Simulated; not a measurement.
# Preparing TiO2 (I4_1/amd) as a host crystal, part 2 of 2

Aim: the runs on the perfect crystal TiO2 (I4_1/amd) that a defect calculation needs first.

Plane-wave PAW DFT, r2SCAN; relaxation of the host's cell and atoms; PAW set soft_1 (the session's first sound run).

So far. Step 3 (Dielectric tensors of the host): The principal values of the electronic dielectric tensor are 6.30, 6.86 and 6.86. The principal values of the static dielectric tensor are 30.22, 65.68 and 65.68.

### Step 6. Defect free supercell relaxed from its symmetric sites

This cell, the one that will hold the defects, is built from the relaxed host. Its coarser k-points can move the atoms a little, so it is relaxed from the symmetric sites, as the reference for the test of stability.

This step: plane-wave PAW DFT, r2SCAN; relaxation of the defect-free supercell from its symmetric sites; PAW set soft_1.

Input file pristine.symmetric/input.yaml:

```yaml
crystal:
  lattice:
    - [7.5544556283, 7.5544556283, 0.0]
    - [-7.5544556283, 7.5544556283, 0.0]
    - [0.0, 0.0, 9.5930938415]
  atoms:
    - { symbol: Ti, position: [0.0, 0.0, 0.0] }
    - { symbol: Ti, position: [0.0, 0.25, 0.5] }
    - { symbol: Ti, position: [0.25, 0.0, 0.5] }
    - { symbol: Ti, position: [0.25, 0.25, 0.0] }
    - { symbol: Ti, position: [0.125, 0.125, 0.25] }
    - { symbol: Ti, position: [0.125, 0.375, 0.75] }
    - { symbol: Ti, position: [0.375, 0.125, 0.75] }
    - { symbol: Ti, position: [0.375, 0.375, 0.25] }
    - { symbol: O, position: [0.125, 0.125, 0.4571603797] }
    - { symbol: O, position: [0.125, 0.375, 0.9571603797] }
    - { symbol: O, position: [0.375, 0.125, 0.9571603797] }
    - { symbol: O, position: [0.375, 0.375, 0.4571603797] }
    - { symbol: O, position: [0.0, 0.0, 0.2071603797] }
    - { symbol: O, position: [0.0, 0.25, 0.7071603797] }
    - { symbol: O, position: [0.25, 0.0, 0.7071603797] }
    - { symbol: O, position: [0.25, 0.25, 0.2071603797] }
    - { symbol: O, position: [0.125, 0.125, 0.0428396203] }
    - { symbol: O, position: [0.125, 0.375, 0.5428396203] }
    - { symbol: O, position: [0.375, 0.125, 0.5428396203] }
    - { symbol: O, position: [0.375, 0.375, 0.0428396203] }
    - { symbol: O, position: [0.0, 0.0, 0.7928396203] }
    - { symbol: O, position: [0.0, 0.25, 0.2928396203] }
    - { symbol: O, position: [0.25, 0.0, 0.2928396203] }
    - { symbol: O, position: [0.25, 0.25, 0.7928396203] }
    - { symbol: Ti, position: [0.0, 0.5, 0.0] }
    - { symbol: Ti, position: [0.0, 0.75, 0.5] }
    - { symbol: Ti, position: [0.25, 0.5, 0.5] }
    - { symbol: Ti, position: [0.25, 0.75, 0.0] }
    - { symbol: Ti, position: [0.125, 0.625, 0.25] }
    - { symbol: Ti, position: [0.125, 0.875, 0.75] }
[... 60 atom lines left out ...]
    - { symbol: O, position: [0.875, 0.625, 0.5428396203] }
    - { symbol: O, position: [0.875, 0.875, 0.0428396203] }
    - { symbol: O, position: [0.5, 0.5, 0.7928396203] }
    - { symbol: O, position: [0.5, 0.75, 0.2928396203] }
    - { symbol: O, position: [0.75, 0.5, 0.2928396203] }
    - { symbol: O, position: [0.75, 0.75, 0.7928396203] }
basis:
  ecutwfc: 500
  xc_grid: 2
hamiltonian:
  xc: r2scan
  pseudopotentials: { kind: paw, paw: { folder: soft_1 } }
kpoints:
  mp_grid: { grid: [1, 1, 1], shift: [0.25, 0.25, 0.25] }
scf:
  occupations: { method: fermi_dirac, width: 0.01 }
  max_iter: 80
output:
  forces: true
relax:
  f_tol: 0.01
  max_steps: 60
  escape_saddle: false
checkpoint:
  write: "../pristine.symmetric.run"
  compress: false
  write_wavefunctions: false
  write_every: 100000
```

Launch:

```
$ dft run input.yaml --threads 32 --pin off --max-ram 56524MiB --backend cuda --events-out ev --progress --plain --runs-dir out --max-vram 78GiB
```

The program printed:

```text
[...]
Crystal: 96 atoms, lattice volume = 1094.952 Å³
Basis set: ecut = 500 eV, 27819 PW (Γ), exchange–correlation on 160×160×144 points (8 copies of the dense FFT grid, shifted against one another)
Bands: 480, of which v1, the nominal top of the filled ones, is band 384 counted from 1 (383 counted from 0)
[...]
k-points: 1
[...]
SCF iter   9: F=-116682.550112 eV  HF=-116682.550112 eV  |F-HF|=3.59e-7  |Δ(HF+E_count)|=   6.99e-6  Δρ=6.57e-6  dr2=4.49e-7  dr2_τ=1.99e-8  ethr=3.26e-10  ⟨swp⟩=4.0  Hψ=1397  notcnv=0
SCF 1 converged in 9 iterations: F = -116682.550112 eV  dr2 = 4.49e-7
[...]
relax step   1: F+E_penalty+E_count = -116682.55011203 eV  Δ(F+E_penalty+E_count) = +0.000e0 eV  max|allowed force component| = 1.043e-2 eV/Å  Δτ_max = 0.0000 Å  (9 SCF iters, dr2 threshold 2.50e-6 eV [...]
[...]
SCF iter   1: F=—  HF=-116682.550171 eV  |F-HF|=—  |Δ(HF+E_count)|=         —  Δρ=3.84e-5  dr2=5.65e-6  dr2_τ=2.23e-4  ethr=1.16e-9  ⟨swp⟩=2.0  Hψ=1276  notcnv=0  defer=53
[...]
relax step   2: F+E_penalty+E_count = -116682.55021877 eV  Δ(F+E_penalty+E_count) = -1.067e-4 eV  max|allowed force component| = 3.198e-3 eV/Å  Δτ_max = 0.0003 Å  (5 SCF iters, accepted)
[...]
SCF 3 converged in 2 iterations: F = -116682.550219 eV  dr2 = 6.14e-9
SCF converged after 2 iterations
[...]
```

Run time: 2.5 s. Hardware: 1 × NVIDIA GB200 with 32 threads of Arm Neoverse V2, shared host; peak memory 1.4 GiB.

No atom moved by 0.005 Å in the relaxation.

### Step 7. Defect free supercell relaxed from displaced atoms

This step: plane-wave PAW DFT, r2SCAN; relaxation of the defect-free supercell from random displacements, a test of the host's stability; PAW set soft_1.

pristine.rattled/input.yaml, as its differences from pristine.symmetric/input.yaml of step 6:

```diff
@@ -58,6 +58,6 @@
   f_tol: 0.01
-  max_steps: 60
-  escape_saddle: false
+  max_steps: 120
+  random_displacement: { amplitude: 0.08, seed: 9425 }
 checkpoint:
-  write: "../pristine.symmetric.run"
+  write: "../pristine.rattled.run"
   compress: false
```

The program printed:

```text
[...]
Crystal: 96 atoms, lattice volume = 1094.952 Å³
Basis set: ecut = 500 eV, 27819 PW (Γ), exchange–correlation on 160×160×144 points (8 copies of the dense FFT grid, shifted against one another)
Bands: 480, of which v1, the nominal top of the filled ones, is band 384 counted from 1 (383 counted from 0)
[...]
k-points: 1
[...]
SCF 1 converged in 11 iterations: F = -116678.211090 eV  dr2 = 1.28e-6
[...]
relax step   1: F+E_penalty+E_count = -116678.21108955 eV  Δ(F+E_penalty+E_count) = +0.000e0 eV  max|allowed force component| = 2.898e0 eV/Å  Δτ_max = 0.0000 Å  (11 SCF iters, dr2 threshold 2.50e-6 eV [...]
[...]
SCF 2 converged in 7 iterations: F = -116681.471692 eV  dr2 = 3.09e-5
[...]
relax step   7: F+E_penalty+E_count = -116682.55055255 eV  Δ(F+E_penalty+E_count) = -4.024e-8 eV  max|allowed force component| = 4.277e-3 eV/Å  Δτ_max = 0.0000 Å  (2 SCF iters, accepted)
[...]
SCF 8 converged in 2 iterations: F = -116682.550553 eV  dr2 = 2.03e-8
SCF converged after 2 iterations
[...]
```

It took 5.4 s on 1 × NVIDIA GB200 with 32 threads; peak memory 1.4 GiB; 20 s of CPU time.

Step by step:

```
step  energy less that of the first step (eV)  largest force component (eV/Å)
   1                                   0.0000                          2.8978
   2                                  -3.2606                          1.2323
   3                                  -4.3345                          0.0565
   4                                  -4.3345                          0.0565
   5                                  -4.3374                          0.0401
   6                                  -4.3395                          0.0042
   7                                  -4.3395                          0.0043
```

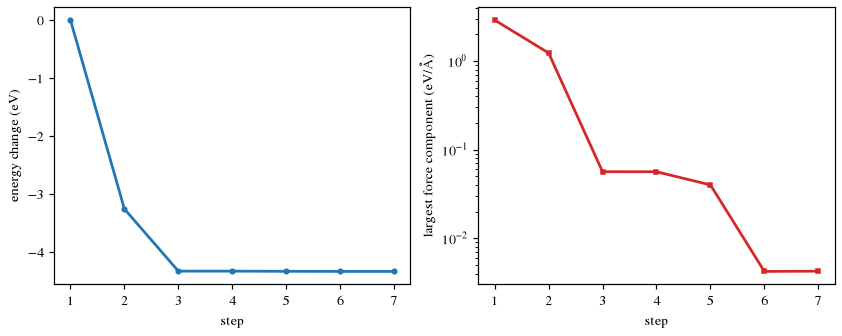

Energy and largest force along the relaxation.

The relaxation ends 45 meV an atom lower than the displaced start, with a largest force component of 0.0043 eV/Å.

### Step 8. Summary of results

* primitive cell vectors, lengths: 5.490, 5.490, 5.490 Å
* electronic dielectric constant: principal values (6.30, 6.86, 6.86)
* static dielectric constant: principal values (30.22, 65.68, 65.68)
* gap on the k-mesh of the response run (PBEsol): 2.11 eV
* supercell relaxed in its symmetry less the displaced and relaxed one: 0.000 eV
* energy an atom at one point at (¼, ¼, ¼) less that on the dense mesh: 0.000 eV

In words: Step 7: The energy fell by 4.339 eV from the randomly displaced start; the atoms end within 0.005 Å of the sites as typed, once the mean shift is taken out. The displaced cell ends within 0.01 eV of the symmetric one relaxed in its symmetry, so no lower structure shows in this supercell. The k-mesh can miss the band edges, so this gap is an upper bound at this level. All at zero temperature.

Computed beside measured:

| quantity | measured | r2SCAN | PBEsol |
| --- | --- | --- | --- |
| lattice constant a (Å) | 3.782 | 3.777 (-0.1 %) | - |
| lattice constant c (Å) | 9.502 | 9.593 (+1.0 %) | - |
| band gap (gap on the k-mesh) (eV) | 3.22 | 2.55 (-0.67 eV) | 2.11 (-1.11 eV) |

Measured values from pmc:7952686 (2021) and pmc:7353264 (2020).

How well it matches: The lattice constant a is off by -0.1 %: good agreement. The lattice constant c is off by +1.0 %: fair agreement. For the band gap, of the levels listed nearest comes r2SCAN (-0.67 eV) and farthest PBEsol (-1.11 eV). Local and semilocal functionals usually give gaps below the measured ones. The computed gap is read on a k-mesh, which can miss the band edges. An optical gap can lie under the band gap by the exciton's binding. Zero-point and thermal motion shift the measured gap. The grades are ours: good and fair within 0.7 and 1.5 % for the lattice constant a and 0.8 and 2 % for the lattice constant c. Zero-point motion and thermal expansion are not in the computed lattice constants.

[Logs are printed without paths, hosts, clocks, repeated set-up lines and the standing remarks that a program may print on its own settings, such as how far it seeks lower states.]

[Hosts, paths, dates, database ids (printed as entryN), source tags and the programs' standing remarks are cut or masked in the printed files.]

[Runs of the host that timed out are not shown.]

[For some hosts the program warned that the k-mesh of the response run may be too coarse for force constants and the static dielectric constant; such warnings are not always shown.]
